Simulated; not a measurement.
# CaI4: from a guess to a relaxed structure, part 2 of 3

The task: take a trial cell of CaI4 to zero force and stress.

DFT PBE, scalar-relativistic, plane waves, PAW.

## 3. Coarse relaxation

Input file input.yaml:

```yaml
crystal:
  lattice:
    - [3.59904176, -3.59904176, 0.0]
    - [3.59904176, 3.59904176, 0.0]
    - [0.0, 0.0, 18.0]
  atoms:
    - { symbol: Ca, position: [0.5, 0.5, 0.5] }
    - { symbol: I, position: [0.0, 0.5, 0.59719246] }
    - { symbol: I, position: [0.5, 0.0, 0.59719246] }
    - { symbol: I, position: [0.0, 0.5, 0.40280754] }
    - { symbol: I, position: [0.5, 0.0, 0.40280754] }
  periodic: [true, true, false]
basis:
  ecutwfc: 420
kpoints:
  mp_grid: { grid: [4, 4, 1] }
hamiltonian:
  xc: pbe
scf:
  occupations: { method: gaussian, width: 0.1 }
  lower_state_search: "off"
output:
  forces: true
  stress: true
  eigenvalues: true
relax:
  adjacent_minimum: "off"
  f_tol: 0.04
  max_steps: 70
  cell: { stress_2d_tol: 0.16 }
```

The run is started by

```
$ dft run input.yaml --threads 1 --pin off --max-ram 2048MiB --backend cpu --events-out ev --progress --plain --runs-dir out
```

Standard output:

```text
Warning: crystal.periodic: the lattice vector that does not repeat stood 0.000° off the slab's normal, 18.000 Å along it as the deck builds it. The run solves the slab on a vector along the normal, 30.798 Å long, with every atom where it was (on the deck's vector they left 14.50 Å outside them, and the widest stretch free of ions among them is 1.75 Å). A fractional position that the run reports is one of the run's cell, which starts as this one, and not of the deck's: it goes into a deck with that cell's vectors. The slab on that cell runs as it stands in a deck that lists each atom with its symbol and moment, types crystal.periodic and leaves out crystal.checkpoint, crystal.saddle_side, crystal.structure_sha256, crystal.space_group, crystal.setting, crystal.reduce_to_primitive, crystal.supercell, crystal.defects and each atom's wyckoff. Where those keys changed the vectors of the plane, lay the indices of each lattice_plane and lattice_line anew on these rows. Along the normal they count this vector already. An outside_sphere can name other atoms there (type this run's as sites). In the order of the run's atom list the slab is: crystal.lattice: [[3.59904176, -3.59904176, 0.0], [3.59904176, 3.59904176, 0.0], [-0.0, 0.0, 30.797857120000003]]; position: [0.49999999999999994, 0.49999999999999994, 0.2922281236948604]; position: [0.0, 0.49999999999999994, 0.349032864141036]; position: [0.49999999999999994, 0.0, 0.349032864141036]; position: [0.0, 0.49999999999999994, 0.2354233832486849]; position: [0.49999999999999994, 0.0, 0.2354233832486849];
Warning: RAYON_NUM_THREADS=1 ignored (pool sized by the plan → 1); use --threads N
crystal.periodic: the lattice vector that does not repeat stood 0.000° off the slab's normal, 18.000 Å along it as the deck builds it. The run solves the slab on a vector along the normal, 30.798 Å long, with every atom where it was (on the deck's vector they left 14.50 Å outside them, and the widest stretch free of ions among them is 1.75 Å). A fractional position that the run reports is one of the run's cell, which starts as this one, and not of the deck's: it goes into a deck with that cell's vectors. The slab on that cell runs as it stands in a deck that lists each atom with its symbol and moment, types crystal.periodic and leaves out crystal.checkpoint, crystal.saddle_side, crystal.structure_sha256, crystal.space_group, crystal.setting, crystal.reduce_to_primitive, crystal.supercell, crystal.defects and each atom's wyckoff. Where those keys changed the vectors of the plane, lay the indices of each lattice_plane and lattice_line anew on these rows. Along the normal they count this vector already. An outside_sphere can name other atoms there (type this run's as sites). In the order of the run's atom list the slab is: crystal.lattice: [[3.59904176, -3.59904176, 0.0], [3.59904176, 3.59904176, 0.0], [-0.0, 0.0, 30.797857120000003]]; position: [0.49999999999999994, 0.49999999999999994, 0.2922281236948604]; position: [0.0, 0.49999999999999994, 0.349032864141036]; position: [0.49999999999999994, 0.0, 0.349032864141036]; position: [0.0, 0.49999999999999994, 0.2354233832486849]; position: [0.49999999999999994, 0.0, 0.2354233832486849];
Engine: dft, x86_64-unknown-linux-gnu
Pseudopotentials: kind: paw
Pseudopotential: Ca, paw, valence charge 10, recommended cutoff 420 eV (normal), Ca.paw
Pseudopotential: I, paw, valence charge 17, recommended cutoff 420 eV (normal), I.paw
Functional definition: PBE
  parameter kappa = 0.804
  parameter beta = 0.06672455060314922
  exchange = pbe_x(kappa = kappa, mu = beta*pi^2/3)
  correlation = pbe_c(beta = beta)
Crystal: 5 atoms, lattice volume = 797.856 Å³
Basis set: ecut = 420 eV, 15559 PW (Γ), exchange–correlation on 72×72×432 points (8 copies of the dense FFT grid, shifted against one another)
Bands: 47, of which v1, the nominal top of the filled ones, is band 39 counted from 1 (38 counted from 0)
Symmetry: 16 space group operations
Space group: P4/mmm (ITA 123), of the structure as read, at distance tolerance 9.3e-5 Å
k-points: 6 of 16
Non-local potential: Ca, projectors of the file, l = 0: 3, l = 1: 2, l = 2: 2
Non-local potential: I, projectors of the file, l = 0: 2, l = 1: 2, l = 2: 2, l = 3: 2
PAW form: soft (Blöchl's): semilocal exchange-correlation on the pseudo side does not see the compensation charge
PAW one-centre angular grid: Ca, 110 points (default); XC on 64 Gauss nodes
PAW one-centre angular grid: I, 590 points (default); XC on 64 Gauss nodes
Initial density: superposition of atomic densities (neutral atoms: chi_scale 0, normalization atom), corrected by the library's trained network
Initial wavefunctions: pseudopotential atomic-orbital guess
Functional: x = pbe(κ = 0.804, μ = 0.2195149727645171), c = pbe(β = 0.06672455060314922)
SCF iter   1: F=—  HF=-31871.638948 eV  |F-HF|=—  |Δ(HF+E_count)|=         —  Δρ=8.90e-4  dr2=8.77e-3  ethr=1.77e-3  ⟨swp⟩=17.7  Hψ=2028  notcnv=0  defer=9
preconditioner: auto → LDOS  [metal: Δε(μ)=0.107 eV  Ē_g=9.046 eV  σ=0.100 eV  W_gap=0.50  n_scr=98 (ndim 8)  ℏωp=7.2 eV  f_vac=0.753  D(μ)=6.43/eV (n_scr^D=10)  β→1.0]
SCF iter   2: F=—  HF=-31871.641102 eV  |F-HF|=—  |Δ(HF+E_count)|=   2.15e-3  Δρ=5.42e-4  dr2=2.19e-3  ethr=1.12e-5  ⟨swp⟩=3.8  Hψ=755  notcnv=0  defer=11
SCF iter   3: F=—  HF=-31871.640923 eV  |F-HF|=—  |Δ(HF+E_count)|=   1.79e-4  Δρ=1.81e-4  dr2=3.95e-4  ethr=2.81e-6  ⟨swp⟩=2.7  Hψ=570  notcnv=0  defer=11
SCF iter   4: F=—  HF=-31871.640896 eV  |F-HF|=—  |Δ(HF+E_count)|=   2.76e-5  Δρ=3.57e-5  dr2=1.26e-5  ethr=5.06e-7  ⟨swp⟩=3.0  Hψ=525  notcnv=0  defer=11
SCF iter   5: F=—  HF=-31871.641031 eV  |F-HF|=—  |Δ(HF+E_count)|=   1.35e-4  Δρ=9.16e-6  dr2=7.36e-7  ethr=1.62e-8  ⟨swp⟩=3.2  Hψ=585  notcnv=0  defer=11
SCF iter   6: F=-31871.641032 eV  HF=-31871.641032 eV  |F-HF|=5.20e-8  |Δ(HF+E_count)|=   1.05e-6  Δρ=1.82e-6  dr2=2.91e-8  ethr=1.28e-10  ⟨swp⟩=26.7  Hψ=1945  notcnv=0
SCF 1 converged in 6 iterations: F = -31871.641032 eV  dr2 = 2.91e-8
relax step   1: F+E_penalty+E_count = -31871.64103238 eV  Δ(F+E_penalty+E_count) = +0.000e0 eV  max|allowed force component| = 1.053e0 eV/Å  Δτ_max = 0.0000 Å  P = +1.877 N/m  Ω = 797.856 Å³  fix = [c, alpha, beta]  reactions: c +0.000 N/m  (6 SCF iters, dr2 threshold 1.00e-7 eV, accepted)
Crystal: 5 atoms, lattice volume = 805.286 Å³
Basis set: ecut = 420 eV, 15695 PW (Γ), exchange–correlation on 72×72×432 points (8 copies of the dense FFT grid, shifted against one another)
Initial density: handed on by an earlier stage of this run
Initial wavefunctions: those handed on with the density
iter 1 solved again at ethr=1.90e-4 eV; its pass at ethr=3.10e-3 eV (dr2=1.48e-1 eV) is discarded
SCF iter   1: F=—  HF=-31872.219827 eV  |F-HF|=—  |Δ(HF+E_count)|=         —  Δρ=2.86e-3  dr2=1.29e-1  ethr=1.90e-4  ⟨swp⟩=3.5  Hψ=1616  notcnv=0
preconditioner: auto → LDOS  [metal: Δε(μ)=0.033 eV  Ē_g=8.912 eV  σ=0.100 eV  W_gap=0.19  n_scr=98 (ndim 8)  ℏωp=7.2 eV  f_vac=0.741  D(μ)=6.29/eV (n_scr^D=10)  β→1.0]
SCF iter   2: F=—  HF=-31872.185312 eV  |F-HF|=—  |Δ(HF+E_count)|=   3.45e-2  Δρ=1.26e-3  dr2=9.06e-3  ethr=1.65e-4  ⟨swp⟩=5.3  Hψ=733  notcnv=0  defer=1
SCF iter   3: F=—  HF=-31872.184303 eV  |F-HF|=—  |Δ(HF+E_count)|=   1.01e-3  Δρ=3.26e-4  dr2=8.43e-4  ethr=1.16e-5  ⟨swp⟩=3.0  Hψ=620  notcnv=0  defer=1
SCF iter   4: F=—  HF=-31872.184179 eV  |F-HF|=—  |Δ(HF+E_count)|=   1.24e-4  Δρ=1.08e-4  dr2=2.23e-4  ethr=1.08e-6  ⟨swp⟩=3.0  Hψ=619  notcnv=0  defer=1
SCF iter   5: F=—  HF=-31872.184260 eV  |F-HF|=—  |Δ(HF+E_count)|=   8.09e-5  Δρ=1.97e-5  dr2=2.95e-6  ethr=2.85e-7  ⟨swp⟩=4.0  Hψ=656  notcnv=0  defer=1
iter 6 did not close the SCF: its close was put off until two iterations running show no level that it waits for move by more than its bar (scf_convergence_deferred on its scf_iter line)
SCF iter   6: F=-31872.184268 eV  HF=-31872.184267 eV  |F-HF|=9.09e-7  |Δ(HF+E_count)|=   7.29e-6  Δρ=5.66e-6  dr2=2.19e-7  ethr=6.41e-10  ⟨swp⟩=18.3  Hψ=1690  notcnv=0
iter 7 did not close the SCF: its close was put off until two iterations running show no level that it waits for move by more than its bar (scf_convergence_deferred on its scf_iter line)
SCF iter   7: F=-31872.184268 eV  HF=-31872.184268 eV  |F-HF|=2.41e-8  |Δ(HF+E_count)|=   9.28e-7  Δρ=1.36e-6  dr2=1.36e-8  ethr=2.81e-10  ⟨swp⟩=5.0  Hψ=1005  notcnv=0
SCF iter   8: F=-31872.184268 eV  HF=-31872.184268 eV  |F-HF|=6.94e-9  |Δ(HF+E_count)|=   2.19e-8  Δρ=2.72e-7  dr2=6.81e-10  ethr=1.74e-11  ⟨swp⟩=3.2  Hψ=903  notcnv=0
the search or the solves at the SCF's close seem to have found levels that the self-consistency loop had missed (the run counts 2). By its estimate they hold under 1e-12 electrons; where the run keeps them, the occupations were computed again with them
SCF 2 converged in 8 iterations: F = -31872.184268 eV  dr2 = 6.81e-10
relax step   2: F+E_penalty+E_count = -31872.18426832 eV  Δ(F+E_penalty+E_count) = -5.432e-1 eV  max|allowed force component| = 3.242e-1 eV/Å  Δτ_max = 0.1961 Å  P = +0.229 N/m  Ω = 805.286 Å³  energy of the carried Pulay correction = -1.661e-4 eV  fix = [c, alpha, beta]  reactions: c +0.000 N/m  (8 SCF iters, dr2 threshold 5.00e-7 eV, accepted)
Crystal: 5 atoms, lattice volume = 801.653 Å³
Basis set: ecut = 420 eV, 15615 PW (Γ), exchange–correlation on 72×72×432 points (8 copies of the dense FFT grid, shifted against one another)
iter 1 solved again at ethr=4.98e-5 eV; its pass at ethr=3.10e-3 eV (dr2=3.88e-2 eV) is discarded
SCF iter   1: F=—  HF=-31872.267283 eV  |F-HF|=—  |Δ(HF+E_count)|=         —  Δρ=1.51e-3  dr2=3.14e-2  ethr=4.98e-5  ⟨swp⟩=2.8  Hψ=1319  notcnv=0
preconditioner: auto → LDOS  [metal: Δε(μ)=0.011 eV  Ē_g=8.690 eV  σ=0.100 eV  W_gap=0.06  n_scr=98 (ndim 8)  ℏωp=7.2 eV  f_vac=0.735  D(μ)=6.12/eV (n_scr^D=10)  β→1.0]
SCF iter   2: F=—  HF=-31872.258540 eV  |F-HF|=—  |Δ(HF+E_count)|=   8.74e-3  Δρ=6.92e-4  dr2=3.18e-3  ethr=4.03e-5  ⟨swp⟩=3.8  Hψ=689  notcnv=0
SCF iter   3: F=—  HF=-31872.258049 eV  |F-HF|=—  |Δ(HF+E_count)|=   4.92e-4  Δρ=1.71e-4  dr2=2.21e-4  ethr=4.08e-6  ⟨swp⟩=2.7  Hψ=575  notcnv=0
SCF iter   4: F=—  HF=-31872.258149 eV  |F-HF|=—  |Δ(HF+E_count)|=   1.00e-4  Δρ=5.18e-5  dr2=4.71e-5  ethr=2.83e-7  ⟨swp⟩=3.0  Hψ=587  notcnv=0
SCF iter   5: F=—  HF=-31872.258151 eV  |F-HF|=—  |Δ(HF+E_count)|=   1.49e-6  Δρ=1.09e-5  dr2=9.64e-7  ethr=6.04e-8  ⟨swp⟩=3.8  Hψ=648  notcnv=0
SCF iter   6: F=-31872.258155 eV  HF=-31872.258155 eV  |F-HF|=5.67e-7  |Δ(HF+E_count)|=   3.96e-6  Δρ=3.10e-6  dr2=6.16e-8  ethr=6.41e-10  ⟨swp⟩=13.8  Hψ=1485  notcnv=0
SCF 3 converged in 6 iterations: F = -31872.258155 eV  dr2 = 6.16e-8
relax step   3: F+E_penalty+E_count = -31872.25815523 eV  Δ(F+E_penalty+E_count) = -7.389e-2 eV  max|allowed force component| = 8.575e-2 eV/Å  Δτ_max = 0.0925 Å  P = -0.055 N/m  Ω = 801.653 Å³  energy of the carried Pulay correction = -8.505e-5 eV  fix = [c, alpha, beta]  reactions: c +0.000 N/m  (6 SCF iters, dr2 threshold 5.00e-7 eV, accepted)
Crystal: 5 atoms, lattice volume = 796.758 Å³
Basis set: ecut = 420 eV, 15551 PW (Γ), exchange–correlation on 72×72×432 points (8 copies of the dense FFT grid, shifted against one another)
iter 1 solved again at ethr=8.69e-6 eV; its pass at ethr=3.10e-3 eV (dr2=6.77e-3 eV) is discarded
SCF iter   1: F=—  HF=-31872.266968 eV  |F-HF|=—  |Δ(HF+E_count)|=         —  Δρ=6.62e-4  dr2=5.57e-3  ethr=8.69e-6  ⟨swp⟩=3.8  Hψ=1563  notcnv=0
preconditioner: auto → LDOS  [metal: Δε(μ)=0.023 eV  Ē_g=8.575 eV  σ=0.100 eV  W_gap=0.13  n_scr=98 (ndim 8)  ℏωp=7.2 eV  f_vac=0.733  D(μ)=6.10/eV (n_scr^D=10)  β→1.0]
SCF iter   2: F=—  HF=-31872.265476 eV  |F-HF|=—  |Δ(HF+E_count)|=   1.49e-3  Δρ=2.98e-4  dr2=5.69e-4  ethr=7.14e-6  ⟨swp⟩=2.8  Hψ=566  notcnv=0
SCF iter   3: F=—  HF=-31872.265400 eV  |F-HF|=—  |Δ(HF+E_count)|=   7.62e-5  Δρ=8.79e-5  dr2=5.56e-5  ethr=7.29e-7  ⟨swp⟩=2.8  Hψ=548  notcnv=0
SCF iter   4: F=—  HF=-31872.265514 eV  |F-HF|=—  |Δ(HF+E_count)|=   1.14e-4  Δρ=2.25e-5  dr2=1.03e-5  ethr=7.12e-8  ⟨swp⟩=3.0  Hψ=619  notcnv=0
iter 5 did not close the SCF: its close was put off until two iterations running show no level that it waits for move by more than its bar (scf_convergence_deferred on its scf_iter line)
SCF iter   5: F=-31872.265517 eV  HF=-31872.265516 eV  |F-HF|=1.43e-6  |Δ(HF+E_count)|=   2.03e-6  Δρ=5.45e-6  dr2=2.01e-7  ethr=5.89e-10  ⟨swp⟩=12.0  Hψ=1775  notcnv=0
SCF iter   6: F=-31872.265517 eV  HF=-31872.265517 eV  |F-HF|=1.97e-7  |Δ(HF+E_count)|=   1.28e-6  Δρ=1.56e-6  dr2=1.82e-8  ethr=2.58e-10  ⟨swp⟩=3.8  Hψ=990  notcnv=0
SCF 4 converged in 6 iterations: F = -31872.265517 eV  dr2 = 1.82e-8
relax step   4: F+E_penalty+E_count = -31872.26551736 eV  Δ(F+E_penalty+E_count) = -7.362e-3 eV  max|allowed force component| = 9.376e-3 eV/Å  Δτ_max = 0.0442 Å  P = -0.059 N/m  Ω = 796.758 Å³  energy of the carried Pulay correction = +2.467e-5 eV  fix = [c, alpha, beta]  reactions: c +0.000 N/m  (6 SCF iters, dr2 threshold 4.60e-7 eV, accepted)
Initial wavefunctions: pseudopotential atomic-orbital guess (no wavefunctions were taken with the density)
iter 1 solved again at ethr=1.54e-7 eV; its pass at ethr=3.10e-3 eV (dr2=1.20e-4 eV) is discarded
SCF iter   1: F=—  HF=-31872.265383 eV  |F-HF|=—  |Δ(HF+E_count)|=         —  Δρ=1.57e-6  dr2=1.37e-8  ethr=1.54e-7  ⟨swp⟩=6.0  Hψ=3141  notcnv=0
eigensolver tolerance schedule: the retry pair's looser diagonalisation over-reported the residual by 8804.63 of it (diagonalisation noise at 0.78 of the residual, at the tolerance the schedule requests for it); recorded, not acted on — ethr = c·dr2/N_el stays at c = 1.0e-1
preconditioner: auto → LDOS  [metal: Δε(μ)=0.017 eV  Ē_g=8.533 eV  σ=0.100 eV  W_gap=0.10  n_scr=98 (ndim 8)  ℏωp=7.2 eV  f_vac=0.733  D(μ)=6.20/eV (n_scr^D=10)  β→1.0]
SCF iter   2: F=—  HF=-31872.265493 eV  |F-HF|=—  |Δ(HF+E_count)|=   1.10e-4  Δρ=5.73e-7  dr2=2.62e-9  ethr=1.75e-11  ⟨swp⟩=5.3  Hψ=933  notcnv=0
SCF iter   3: F=-31872.265493 eV  HF=-31872.265493 eV  |F-HF|=4.15e-9  |Δ(HF+E_count)|=   1.94e-8  Δρ=1.85e-7  dr2=1.98e-10  ethr=1.00e-12  ⟨swp⟩=14.2  Hψ=1946  notcnv=0
SCF 5 converged in 3 iterations: F = -31872.265493 eV  dr2 = 1.98e-10
relax step   5: F+E_penalty+E_count = -31872.26549322 eV  Δ(F+E_penalty+E_count) = +2.414e-5 eV  max|allowed force component| = 9.378e-3 eV/Å  Δτ_max = 0.0000 Å  P = -0.058 N/m  Ω = 796.758 Å³  fix = [c, alpha, beta]  reactions: c +0.000 N/m  stress off target by 5.83e-2 N/m on what of the cell is left free  SCF on the basis re-selected at this cell (its energy is not comparable with the rows above)  (3 SCF iters)
basis re-selected at this cell: Δ(F+E_penalty+E_count) = +2.414e-5 eV, ΔP = +0.000 N/m vs the last step (what re-selecting the basis moved, of the pressure what is left beyond the Pulay correction that the steps carried, after the strain that the cell walked since its last selection, with what the two solves' SCF thresholds leave and, on support functions, any second-order correction that the steps lacked; it is no measure of the basis error at this ecutwfc). This SCF's stress stands 5.83e-2 N/m from its target on what of the cell is left free (relax.cell.stress_2d_tol is 1.60e-1 N/m) and its largest allowed force component is 9.38e-3 eV/Å (relax.f_tol is 4.00e-2 eV/Å): within both
SCF converged after 3 iterations
Free energy (F): -31872.265493 eV
Harris-Foulkes:  -31872.265493 eV  (|F-HF|=4.15e-9)
Internal energy: -31872.234509 eV  (E = F + TS)
E sigma→0 (E₀):  -31872.250001 eV
Entropy (-TS):   -0.030984 eV (-6.197 meV/atom)
Fermi energy:    -5.797233 eV
--- Per-component energies (eV) ---
  E_band       = -2579.941853
  E_kinetic    = 1030.083530
  E_local      = -123627.555882  (includes V_loc(G=0)·N_el)
  E_nonlocal   = -302.582645
  E_hartree    = 61363.816832
  E_xc         = -648.060533
  E_vxc        = -683.388154  (∫ρ·V_xc dr)
  E_paw        = -20119.476233  (= ΣΔE_a)
  E_vpaw       = -1724.133779  (= ΣTr[D̂ρ^β])
  E_aug_tail   = -0.000033  (compensation charges beyond the density's cutoff)
  E_ewald      = 50431.540457
  E_smearing   = -0.030984  (= −TS)
  E_closure    = 0.000000  (closes the sum)
  Σ components = -31872.265493   (vs F -31872.265493, Δ=0.00e0)
--- Forces (eV/Å), atoms counted from 1 ---
  atom   1  Ca    -0.00000000    -0.00000000     0.00000000
  atom   2  I     -0.00000000    -0.00000000    -0.00937825
  atom   3  I     -0.00000000     0.00000000    -0.00937825
  atom   4  I     -0.00000000    -0.00000000     0.00937825
  atom   5  I     -0.00000000     0.00000000     0.00937825
  max |Σ_I F_I| component: 1.57e-24 eV/Å
--- 2D stress c σ (N/m, compression-positive) ---
       -0.058297       0.000000       0.000000
        0.000000      -0.058297       0.000000
        0.000000       0.000000       0.000000
  P = ½ c Tr σ = -0.0583 N/m
--- Band table (eV; the first three rows and the last of 6) ---
  k-point 0: bands = ["-50.2785", "-50.2785", "-50.2784", "-50.2783", "-50.2755", "-50.2755", "-50.2688", "-50.2688", "-50.1957", "-50.1957", "-50.1957", "-50.1957", "-50.1888", "-50.1888", "-50.1887", "-50.1887", "-50.1641", "-50.1637", "-50.1607", "-50.1603", "-46.7045", "-27.6941", "-27.6941", "-27.6920", "-18.3699", "-18.2012", "-17.0764", "-16.9535", "-8.9410", "-8.8103", "-8.8103", "-8.8088", "-8.8088", "-7.6642", "-7.4686", "-6.3446", "-5.7906", "-5.7906", "-5.7875", "-5.7875", "-2.9596", "-2.0502", "-1.7269 (-1.7269°)", "-1.2308", "-1.2308", "-1.1560", "-1.0134"]
  k-point 1: bands = ["-50.2779", "-50.2779", "-50.2771", "-50.2770", "-50.2759", "-50.2759", "-50.2702", "-50.2702", "-50.1957", "-50.1957", "-50.1956", "-50.1956", "-50.1888", "-50.1888", "-50.1887", "-50.1887", "-50.1636", "-50.1632", "-50.1612", "-50.1608", "-46.7044", "-27.6981", "-27.6939", "-27.6908", "-18.1951", "-18.0455", "-17.2806", "-17.1693", "-8.7500", "-8.6023", "-8.5216", "-8.5169", "-8.4948", "-7.6390", "-7.5194", "-6.6188", "-6.6149", "-6.4951", "-6.4323", "-6.4179", "-2.4204", "-1.8782", "-1.5097 (-1.5097°)", "-1.3655 (-1.3655°)", "-1.1993 (-1.1993°)", "-1.0989", "-0.1276"]
  k-point 2: bands = ["-50.2769", "-50.2769", "-50.2769", "-50.2769", "-50.2736", "-50.2736", "-50.2736", "-50.2736", "-50.1957", "-50.1957", "-50.1956", "-50.1956", "-50.1889", "-50.1888", "-50.1887", "-50.1887", "-50.1624", "-50.1624", "-50.1620", "-50.1620", "-46.7043", "-27.7020", "-27.6938", "-27.6896", "-17.7755", "-17.7299", "-17.6484", "-17.6249", "-8.3378", "-8.0973", "-8.0567", "-7.9266", "-7.8020", "-7.7862", "-7.5727", "-7.5381", "-7.4128", "-7.3238", "-7.1927", "-7.0397", "-2.0375", "-1.8326", "-1.5046", "-1.2534", "-1.1656", "-0.1938", "-0.0507"]
  k-point 5: bands = ["-50.2769", "-50.2769", "-50.2768", "-50.2768", "-50.2737", "-50.2737", "-50.2737", "-50.2737", "-50.1964", "-50.1963", "-50.1949", "-50.1949", "-50.1897", "-50.1895", "-50.1880", "-50.1880", "-50.1623", "-50.1623", "-50.1619", "-50.1619", "-46.7042", "-27.7017", "-27.7017", "-27.6873", "-17.6763", "-17.6763", "-17.5966", "-17.5966", "-9.9707", "-9.5557", "-9.4182", "-9.1680", "-7.9415", "-7.9415", "-7.1272", "-7.1272", "-5.6755", "-5.3127", "-5.1088", "-5.0147", "-2.5555", "-2.1971", "-1.3463", "-1.3463", "-1.1775", "-1.0237", "0.3884"]
  ° read free of the cell's end (the report's vacuum.weakly_bound_levels)
--- Relaxed structure (4 steps of the walk, 4 accepted, 1 SCFs on fresh bases) ---
  F+E_penalty+E_count = -31872.26549322 eV   max|allowed force component| = 9.378e-3 eV/Å   (the final SCF, on the basis selected at the relaxed cell)
  cell:  # Å, volume = 796.7575 Å³
    - [3.59656433179669, -3.59656433179669, 0.0]
    - [3.59656433179669, 3.59656433179669, 0.0]
    - [0.0, 0.0, 30.797857120000003]
  atoms:
    - { symbol: Ca, position: [0.4999999999999999, 0.4999999999999999, 0.2922281236948604] }
    - { symbol: I, position: [0.0, 0.4999999999999999, 0.3598395883379996] }
    - { symbol: I, position: [0.4999999999999999, 0.0, 0.3598395883379996] }
    - { symbol: I, position: [0.0, 0.4999999999999999, 0.22461665905172135] }
    - { symbol: I, position: [0.4999999999999999, 0.0, 0.22461665905172135] }
```

It took 47 s on 1 thread of Intel Xeon 6975P-C (Granite Rapids), shared host; peak memory 0.86 GiB.

Step by step:

| step | energy from step 1 (eV/cell) | largest force component (eV/Å) | area (Å²) |
| --- | --- | --- | --- |
| 1 | 0.0000 | 1.0533 | 25.906 |
| 2 | -0.5432 | 0.3241 | 26.147 |
| 3 | -0.6171 | 0.0858 | 26.029 |
| 4 | -0.6245 | 0.0094 | 25.871 |
| 5 | -0.6245 | 0.0094 | 25.871 |

Step 1 is the start. The plane-wave basis is chosen anew at step 5, where the geometry repeats and the energy can jump. The program itself set the box along c to 30.8 Å, to cut off the images.

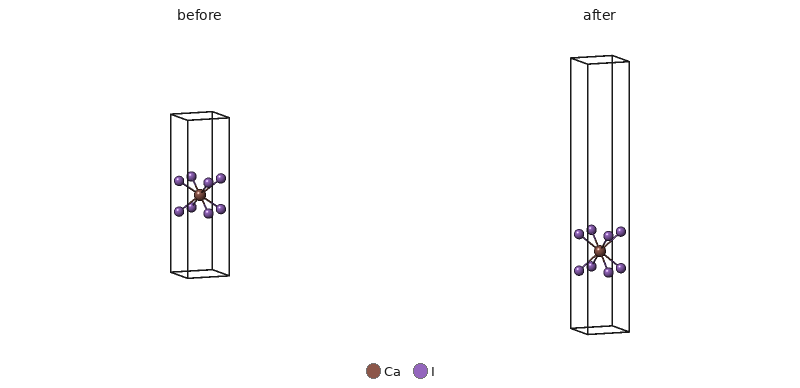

The sheet before (left) and after (right) the relaxation, at one scale.

```csv
,before,after
a (Å),5.090,5.086
b (Å),5.090,5.086
γ (°),90.0,90.0
area (Å²/atom),5.18,5.17
thickness between outermost nuclei (Å),3.50,4.16
shortest distance (Å),3.088,3.287
layer group,p4/mmm (No. 61),p4/mmm (No. 61)
```

[end of part 2 of 3]
